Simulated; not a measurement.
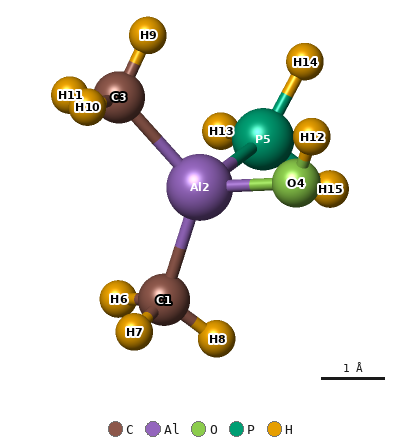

Fig. 1: The input geometry (ball-and-stick view, seen at an oblique angle; atoms are numbered from 1 in the order of the input). Sticks mark near contacts.

# Run report: C2H10AlOP, molecular dynamics (part 1 of 4)

The run: molecular dynamics of C2H10AlOP, SMILES [CH3][Al-]([CH3])([OH])[PH3+]. Method and program: RKS r2SCAN/def2-SVP.

The geometry comes from this level: PBE0-D4/def2-TZVP. Figures and captions count atoms from 1; the log counts them from 0 in places.

Input file
```yaml
crystal:
  periodic: [false, false, false]
  atoms:
    - {symbol: C, position_ang: [-1.773403, -0.023418, 1.069031]}
    - {symbol: Al, position_ang: [-0.170278, -0.633798, 0.120985]}
    - {symbol: C, position_ang: [1.565198, -0.814906, 1.028021]}
    - {symbol: O, position_ang: [-0.482391, -1.607879, -1.274180]}
    - {symbol: P, position_ang: [0.244537, 1.492489, -1.346579]}
    - {symbol: H, position_ang: [-1.595066, 0.880918, 1.660056]}
    - {symbol: H, position_ang: [-2.121902, -0.792111, 1.767841]}
    - {symbol: H, position_ang: [-2.602983, 0.180714, 0.385458]}
    - {symbol: H, position_ang: [2.404105, -0.923883, 0.333131]}
    - {symbol: H, position_ang: [1.573774, -1.699091, 1.675589]}
    - {symbol: H, position_ang: [1.781847, 0.044436, 1.671416]}
    - {symbol: H, position_ang: [0.187472, -2.185950, -1.634252]}
    - {symbol: H, position_ang: [0.510736, 2.803601, -0.892365]}
    - {symbol: H, position_ang: [1.271034, 1.420523, -2.312204]}
    - {symbol: H, position_ang: [-0.814479, 1.807755, -2.222748]}
basis:
  gaussian: {orbitals: def2-SVP}
hamiltonian: {xc: {name: r2SCAN}}
md: {timestep: 0.5 fs, n_steps: 50, ensemble: nvt_langevin, temperature: 500, initial_velocities: maxwell_boltzmann, friction: 0.01, seed: 821}
```

Launched with:
```bash
dft run in.yaml --threads 4 --pin off --events-out ev --progress --plain --max-ram 11315MiB
```

Log
```
Functional definition: r2SCAN
  name "r2SCAN"
  cite "Furness, Kaplan, Ning, Perdew & Sun, J. Phys. Chem. Lett. 11, 8208 (2020) doi:10.1021/acs.jpclett.0c02405"
  cite "Furness, Kaplan, Ning, Perdew & Sun, J. Phys. Chem. Lett. 11, 9248 (2020) doi:10.1021/acs.jpclett.0c03077"
  parent r2scan
  parameter k0 = 0.174
  parameter k1 = 0.065
  parameter a1 = 4.9479
  exchange = r2scan_x(k0 = k0, k1 = k1, a1 = a1)
  correlation = r2scan_c
1439 factors; their error is unknown
mean field evaluation 1: about -20142.6261 eV, gradient 8.8e1 eV
mean field evaluation 2: about -20058.7001 eV, gradient 1.9e2 eV
mean field evaluation 4: about -20159.0550 eV, gradient 1.7e1 eV
mean field evaluation 8: about -20159.6699 eV, gradient 2.4e-1 eV
mean field evaluation 16: about -20159.6222 eV, gradient 1.8e-4 eV
mean field -20159.62221155 eV, -740.8524515917 hartree, gradient 5.7e-5 eV, S^2 0.000000; 0 other end points of the search recorded, 0 dependent functions left out
the calculation of the forces begins
reference -20159.62222462 eV, -740.8524520720 hartree; 29, 29 occupied and 99, 99 virtual orbitals, 1439 factors
md step     0: t =     0.00 fs  T =   466.7 K  F+E_penalty+E_count = -20159.62221155 eV  E_kin = 0.904820 eV  (28 SCF iters)
these checks for a lower state are left out or cut short: starts, cluster_reference, orbital_swaps, neighbouring_geometries, increment
1439 factors; their error is unknown
mean field -20159.58329406 eV, -740.8510214003 hartree, gradient 2.3e-5 eV, S^2 0.000000; 0 other end points of the search recorded, 0 dependent functions left out
the calculation of the forces begins
reference -20159.58330710 eV, -740.8510218794 hartree; 29, 29 occupied and 99, 99 virtual orbitals, 1439 factors
md step     1: t =     0.50 fs  T =   439.9 K  F+E_penalty+E_count = -20159.58329406 eV  E_kin = 0.852952 eV  (30 SCF iters)
[... from here on the SCF iterations and repeated set-up lines of each step are left out, up to the last step ...]
md step     2: t =     1.00 fs  T =   402.0 K  F+E_penalty+E_count = -20159.51626042 eV  E_kin = 0.779353 eV  (30 SCF iters)
md step     3: t =     1.50 fs  T =   356.2 K  F+E_penalty+E_count = -20159.43999200 eV  E_kin = 0.690704 eV  (30 SCF iters)
md step     4: t =     2.00 fs  T =   318.9 K  F+E_penalty+E_count = -20159.37614845 eV  E_kin = 0.618294 eV  (30 SCF iters)
md step     5: t =     2.50 fs  T =   285.1 K  F+E_penalty+E_count = -20159.33663954 eV  E_kin = 0.552854 eV  (30 SCF iters)
md step     6: t =     3.00 fs  T =   257.5 K  F+E_penalty+E_count = -20159.32362922 eV  E_kin = 0.499326 eV  (30 SCF iters)
md step     7: t =     3.50 fs  T =   268.7 K  F+E_penalty+E_count = -20159.33328859 eV  E_kin = 0.520914 eV  (31 SCF iters)
md step     8: t =     4.00 fs  T =   273.1 K  F+E_penalty+E_count = -20159.35415974 eV  E_kin = 0.529419 eV  (31 SCF iters)
md step     9: t =     4.50 fs  T =   297.7 K  F+E_penalty+E_count = -20159.36949964 eV  E_kin = 0.577168 eV  (31 SCF iters)
md step    10: t =     5.00 fs  T =   317.5 K  F+E_penalty+E_count = -20159.36707593 eV  E_kin = 0.615631 eV  (31 SCF iters)
md step    11: t =     5.50 fs  T =   295.4 K  F+E_penalty+E_count = -20159.34198862 eV  E_kin = 0.572702 eV  (30 SCF iters)
md step    12: t =     6.00 fs  T =   288.1 K  F+E_penalty+E_count = -20159.29880148 eV  E_kin = 0.558662 eV  (31 SCF iters)
md step    13: t =     6.50 fs  T =   281.7 K  F+E_penalty+E_count = -20159.24687162 eV  E_kin = 0.546168 eV  (31 SCF iters)
md step    14: t =     7.00 fs  T =   271.9 K  F+E_penalty+E_count = -20159.19415887 eV  E_kin = 0.527231 eV  (31 SCF iters)
md step    15: t =     7.50 fs  T =   250.3 K  F+E_penalty+E_count = -20159.15085964 eV  E_kin = 0.485357 eV  (31 SCF iters)
md step    16: t =     8.00 fs  T =   249.8 K  F+E_penalty+E_count = -20159.12743478 eV  E_kin = 0.484284 eV  (31 SCF iters)
md step    17: t =     8.50 fs  T =   266.1 K  F+E_penalty+E_count = -20159.13139885 eV  E_kin = 0.515857 eV  (31 SCF iters)
md step    18: t =     9.00 fs  T =   276.0 K  F+E_penalty+E_count = -20159.15941268 eV  E_kin = 0.535188 eV  (30 SCF iters)
md step    19: t =     9.50 fs  T =   314.6 K  F+E_penalty+E_count = -20159.20542192 eV  E_kin = 0.610066 eV  (31 SCF iters)
md step    20: t =    10.00 fs  T =   327.0 K  F+E_penalty+E_count = -20159.25416389 eV  E_kin = 0.633941 eV  (31 SCF iters)
md step    21: t =    10.50 fs  T =   350.1 K  F+E_penalty+E_count = -20159.29076537 eV  E_kin = 0.678828 eV  (31 SCF iters)
md step    22: t =    11.00 fs  T =   364.8 K  F+E_penalty+E_count = -20159.30861645 eV  E_kin = 0.707404 eV  (31 SCF iters)
md step    23: t =    11.50 fs  T =   372.7 K  F+E_penalty+E_count = -20159.30738990 eV  E_kin = 0.722549 eV  (31 SCF iters)
md step    24: t =    12.00 fs  T =   370.3 K  F+E_penalty+E_count = -20159.29165644 eV  E_kin = 0.717936 eV  (31 SCF iters)
md step    25: t =    12.50 fs  T =   363.9 K  F+E_penalty+E_count = -20159.26835032 eV  E_kin = 0.705657 eV  (30 SCF iters)
md step    26: t =    13.00 fs  T =   349.9 K  F+E_penalty+E_count = -20159.24873890 eV  E_kin = 0.678412 eV  (30 SCF iters)
md step    27: t =    13.50 fs  T =   360.5 K  F+E_penalty+E_count = -20159.24035986 eV  E_kin = 0.698890 eV  (30 SCF iters)
md step    28: t =    14.00 fs  T =   365.5 K  F+E_penalty+E_count = -20159.24784743 eV  E_kin = 0.708679 eV  (30 SCF iters)
md step    29: t =    14.50 fs  T =   371.3 K  F+E_penalty+E_count = -20159.25801845 eV  E_kin = 0.719832 eV  (30 SCF iters)
md step    30: t =    15.00 fs  T =   370.5 K  F+E_penalty+E_count = -20159.25350128 eV  E_kin = 0.718363 eV  (29 SCF iters)
md step    31: t =    15.50 fs  T =   374.1 K  F+E_penalty+E_count = -20159.22975805 eV  E_kin = 0.725402 eV  (30 SCF iters)
md step    32: t =    16.00 fs  T =   369.7 K  F+E_penalty+E_count = -20159.19189850 eV  E_kin = 0.716732 eV  (30 SCF iters)
md step    33: t =    16.50 fs  T =   365.4 K  F+E_penalty+E_count = -20159.15200570 eV  E_kin = 0.708518 eV  (30 SCF iters)
md step    34: t =    17.00 fs  T =   343.0 K  F+E_penalty+E_count = -20159.12004252 eV  E_kin = 0.665004 eV  (30 SCF iters)
md step    35: t =    17.50 fs  T =   352.2 K  F+E_penalty+E_count = -20159.09694889 eV  E_kin = 0.682794 eV  (30 SCF iters)
md step    36: t =    18.00 fs  T =   340.2 K  F+E_penalty+E_count = -20159.07897155 eV  E_kin = 0.659614 eV  (30 SCF iters)
md step    37: t =    18.50 fs  T =   362.6 K  F+E_penalty+E_count = -20159.06635276 eV  E_kin = 0.703039 eV  (30 SCF iters)
md step    38: t =    19.00 fs  T =   353.7 K  F+E_penalty+E_count = -20159.05588266 eV  E_kin = 0.685785 eV  (30 SCF iters)
md step    39: t =    19.50 fs  T =   347.9 K  F+E_penalty+E_count = -20159.04852478 eV  E_kin = 0.674606 eV  (30 SCF iters)
md step    40: t =    20.00 fs  T =   338.9 K  F+E_penalty+E_count = -20159.05232842 eV  E_kin = 0.657180 eV  (30 SCF iters)
md step    41: t =    20.50 fs  T =   372.4 K  F+E_penalty+E_count = -20159.07006624 eV  E_kin = 0.722123 eV  (30 SCF iters)
md step    42: t =    21.00 fs  T =   378.6 K  F+E_penalty+E_count = -20159.10170051 eV  E_kin = 0.733981 eV  (31 SCF iters)
md step    43: t =    21.50 fs  T =   392.8 K  F+E_penalty+E_count = -20159.14060481 eV  E_kin = 0.761606 eV  (32 SCF iters)
md step    44: t =    22.00 fs  T =   429.7 K  F+E_penalty+E_count = -20159.17312277 eV  E_kin = 0.833186 eV  (30 SCF iters)
md step    45: t =    22.50 fs  T =   426.9 K  F+E_penalty+E_count = -20159.18761511 eV  E_kin = 0.827767 eV  (30 SCF iters)
md step    46: t =    23.00 fs  T =   426.4 K  F+E_penalty+E_count = -20159.18129124 eV  E_kin = 0.826825 eV  (30 SCF iters)
md step    47: t =    23.50 fs  T =   410.5 K  F+E_penalty+E_count = -20159.15538927 eV  E_kin = 0.795895 eV  (29 SCF iters)
md step    48: t =    24.00 fs  T =   413.7 K  F+E_penalty+E_count = -20159.11925415 eV  E_kin = 0.802029 eV  (30 SCF iters)
md step    49: t =    24.50 fs  T =   389.1 K  F+E_penalty+E_count = -20159.08790264 eV  E_kin = 0.754492 eV  (30 SCF iters)
these checks for a lower state are left out or cut short: starts, cluster_reference, orbital_swaps, neighbouring_geometries, increment
1439 factors; their error is unknown
mean field -20159.07991982 eV, -740.8325227382 hartree, gradient 2.0e-5 eV, S^2 0.000000; 0 other end points of the search recorded, 0 dependent functions left out
the calculation of the forces begins
reference -20159.07993301 eV, -740.8325232230 hartree; 29, 29 occupied and 99, 99 virtual orbitals, 1439 factors
1439 factors; their error is unknown
mean field evaluation 416: about -20159.0632 eV, gradient 4.6e0 eV
mean field -20159.07991982 eV, -740.8325227382 hartree, gradient 2.0e-5 eV, S^2 0.000000; 1 other end points of the search recorded, 0 dependent functions left out
the calculation of the forces begins
reference -20159.07993301 eV, -740.8325232230 hartree; 29, 29 occupied and 99, 99 virtual orbitals, 1439 factors
md step    50: t =    25.00 fs  T =   374.2 K  F+E_penalty+E_count = -20159.07991982 eV  E_kin = 0.725596 eV  (30 SCF iters)
```

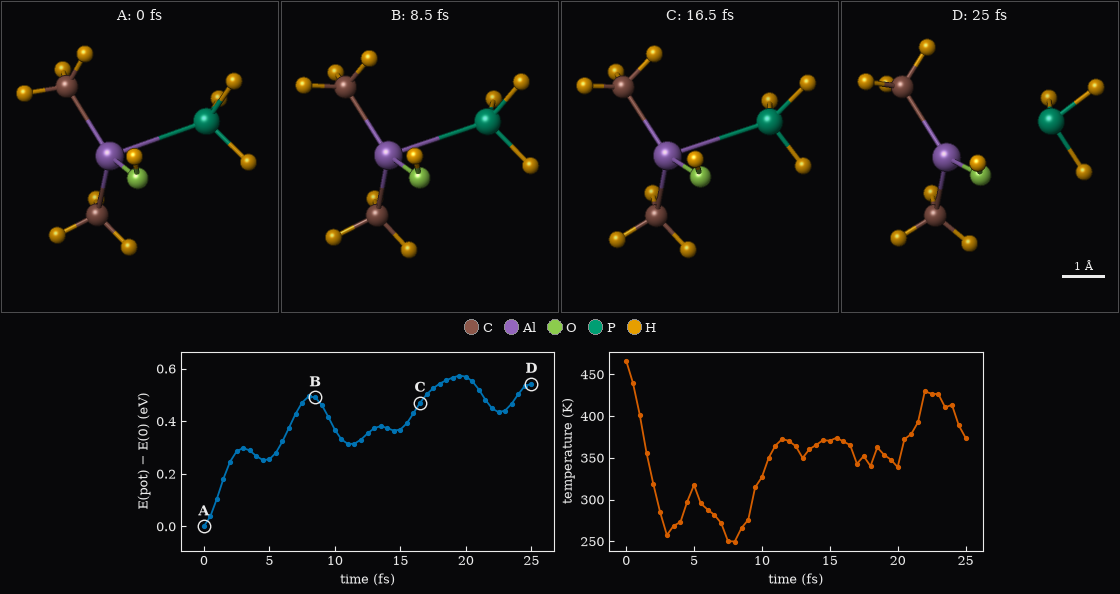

Fig. 2: Frames of the molecular dynamics (ball-and-stick, seen at a tilt) above the curves, on which the letters mark them. The trajectory kept here has 51 frames over 25 fs. The temperature starts at 467 K, ranges from 250 to 467 K and averages 375 K over the second half. The potential energy ends 0.542 eV above its first value. After an unweighted best fit of the last frame on the first, the root-mean-square displacement is 0.30 Å, and H14 has moved furthest (0.52 Å).

```
Total energy: -20159.07993301 eV, -740.8325232230 hartree
Atom 0 at    -1.865795     0.049917     1.093384 Å, force     1.495946    -1.112107    -2.534106 eV/Å
Atom 1 at    -0.192641    -0.699624     0.174488 Å, force    -0.016944     0.349043     0.116468 eV/Å
Atom 2 at     1.516505    -0.688467     1.225230 Å, force     0.515271     0.308316    -1.127096 eV/Å
Atom 3 at    -0.347871    -1.615599    -1.274555 Å, force    -1.487919     1.404870     0.962195 eV/Å
Atom 4 at     0.204299     1.485582    -1.540538 Å, force    -1.038086     1.140606     0.507627 eV/Å
Atom 5 at    -1.551367     0.884547     1.629103 Å, force     0.729900     1.819465     1.649919 eV/Å
Atom 6 at    -2.265017    -0.692217     1.735674 Å, force    -0.664561    -0.972410     1.054920 eV/Å
Atom 7 at    -2.634498     0.420398     0.434146 Å, force    -0.664734    -0.044470    -0.642654 eV/Å
Atom 8 at     2.418980    -0.280283     0.666322 Å, force    -0.849333    -0.361592     0.274501 eV/Å
Atom 9 at     1.868692    -1.625546     1.669528 Å, force    -0.095860    -0.383201     0.019532 eV/Å
Atom 10 at     1.381876    -0.010221     2.058229 Å, force    -0.099867     0.517470     0.673976 eV/Å
Atom 11 at     0.143586    -2.304573    -1.640107 Å, force     1.248669    -1.672265    -0.812634 eV/Å
Atom 12 at     0.438980     2.730399    -0.794639 Å, force    -0.224419    -0.601045    -0.548837 eV/Å
Atom 13 at     1.002179     1.857667    -2.663128 Å, force    -0.088933    -0.145428     0.008514 eV/Å
Atom 14 at    -1.130202     1.862957    -2.094982 Å, force     1.240870    -0.247253     0.397673 eV/Å
Dipole moment:     0.241816     0.350761    -0.337438 e Å
```

Trajectory as extended XYZ (Å, eV, eV/Å), 51 frames, from step=0 to step=50
```
15
Properties=species:S:1:pos:R:3:forces:R:3 step=0 time_fs=0.0 energy=-20159.62221 temperature=466.7
C    -1.7734   -0.0234    1.0690    0.2997  -0.0693  -0.1866
Al   -0.1703   -0.6338    0.1210   -0.0078   0.0938   0.1461
C     1.5652   -0.8149    1.0280   -0.2907   0.0652  -0.1644
O    -0.4824   -1.6079   -1.2742   -0.2475   0.0433  -0.0698
P     0.2445    1.4925   -1.3466   -0.0271  -0.1914   0.2418
H    -1.5951    0.8809    1.6601    0.0220   0.2578   0.1894
H    -2.1219   -0.7921    1.7678   -0.1046  -0.2103   0.2040
H    -2.6030    0.1807    0.3855   -0.2505   0.0557  -0.1898
H     2.4041   -0.9239    0.3331    0.2677  -0.0403  -0.1793
H     1.5738   -1.6991    1.6756    0.0209  -0.2443   0.1913
H     1.7818    0.0444    1.6714    0.0844   0.2340   0.1975
H     0.1875   -2.1860   -1.6343    0.1970  -0.2309  -0.1558
H     0.5107    2.8036   -0.8924    0.0417   0.2062   0.0477
H     1.2710    1.4205   -2.3122    0.1441  -0.0060  -0.1473
H    -0.8145    1.8078   -2.2227   -0.1492   0.0367  -0.1249
15
Properties=species:S:1:pos:R:3:forces:R:3 step=1 time_fs=0.5 energy=-20159.58329 temperature=439.9
C    -1.7762   -0.0225    1.0720    0.5633   0.1430  -0.6802
Al   -0.1686   -0.6350    0.1226   -0.1075   0.0797   0.1127
C     1.5643   -0.8111    1.0337   -0.4408  -0.1261  -0.3889
O    -0.4798   -1.6090   -1.2772   -0.0146  -0.1061  -0.1195
P     0.2431    1.4915   -1.3502    0.2794  -0.3614   0.5255
H    -1.6039    0.8791    1.6514    0.1553   0.5245   0.4061
H    -2.1172   -0.7750    1.7646   -0.3197  -0.6574   0.5907
H    -2.6047    0.1977    0.3995   -0.3704  -0.0023  -0.3303
H     2.3911   -0.9313    0.3324    0.4001   0.0685  -0.2725
H     1.5925   -1.6978    1.6670   -0.0574  -0.4045   0.3487
H     1.7735    0.0377    1.6780    0.1987   0.4819   0.3393
H     0.1971   -2.1910   -1.6332   -0.0174  -0.0444  -0.0386
H     0.5061    2.7964   -0.8901    0.0635   0.2974   0.0909
H     1.2649    1.4324   -2.3181    0.1978  -0.0237  -0.1728
H    -0.7993    1.8094   -2.2129   -0.5302   0.1311  -0.4111
15
Properties=species:S:1:pos:R:3:forces:R:3 step=2 time_fs=1.0 energy=-20159.51626 temperature=402.0
C    -1.7788   -0.0214    1.0742    0.7824   0.3348  -1.1562
Al   -0.1669   -0.6362    0.1242   -0.2089   0.0632   0.0768
C     1.5633   -0.8071    1.0390   -0.5544  -0.3016  -0.5763
O    -0.4773   -1.6103   -1.2802    0.2121  -0.2479  -0.1605
P     0.2416    1.4905   -1.3537    0.6062  -0.5096   0.7830
H    -1.6126    0.8776    1.6434    0.2849   0.7834   0.6076
H    -2.1133   -0.7590    1.7632   -0.5182  -1.0690   0.9481
H    -2.6074    0.2146    0.4123   -0.4611  -0.0654  -0.4420
H     2.3786   -0.9384    0.3304    0.5035   0.1815  -0.3395
H     1.6112   -1.6967    1.6592   -0.1283  -0.5342   0.4801
H     1.7649    0.0330    1.6855    0.3009   0.6798   0.4445
H     0.2068   -2.1956   -1.6324   -0.2248   0.1338   0.0696
H     0.5016    2.7904   -0.8874    0.0791   0.3645   0.1272
H     1.2608    1.4450   -2.3240    0.2233  -0.0396  -0.1750
H    -0.7856    1.8118   -2.2048   -0.8965   0.2263  -0.6874
15
Properties=species:S:1:pos:R:3:forces:R:3 step=3 time_fs=1.5 energy=-20159.43999 temperature=356.2
C    -1.7810   -0.0201    1.0758    0.9511   0.5162  -1.5385
Al   -0.1652   -0.6375    0.1256   -0.3039   0.0401   0.0385
C     1.5623   -0.8030    1.0441   -0.6262  -0.4640  -0.6858
O    -0.4751   -1.6119   -1.2833    0.4262  -0.3752  -0.1885
P     0.2403    1.4896   -1.3572    0.9067  -0.6413   0.9774
H    -1.6204    0.8770    1.6382    0.3966   0.9805   0.7551
H    -2.1107   -0.7446    1.7638   -0.6818  -1.4071   1.2385
H    -2.6105    0.2310    0.4240   -0.5259  -0.1263  -0.5248
H     2.3661   -0.9450    0.3266    0.5786   0.2943  -0.3753
H     1.6292   -1.6968    1.6529   -0.1919  -0.5971   0.5598
H     1.7570    0.0304    1.6945    0.3831   0.7982   0.4902
H     0.2156   -2.2006   -1.6321   -0.4196   0.3003   0.1680
H     0.4973    2.7848   -0.8850    0.0928   0.4273   0.1647
H     1.2583    1.4586   -2.3303    0.2227  -0.0554  -0.1566
H    -0.7745    1.8155   -2.1989   -1.2085   0.3095  -0.9227
```

The run behind this (15 atoms in its input) took 2.7 min (wall time) on 4 threads of Arm Neoverse V1. The host was shared, so the time is rough. The program was a development build.
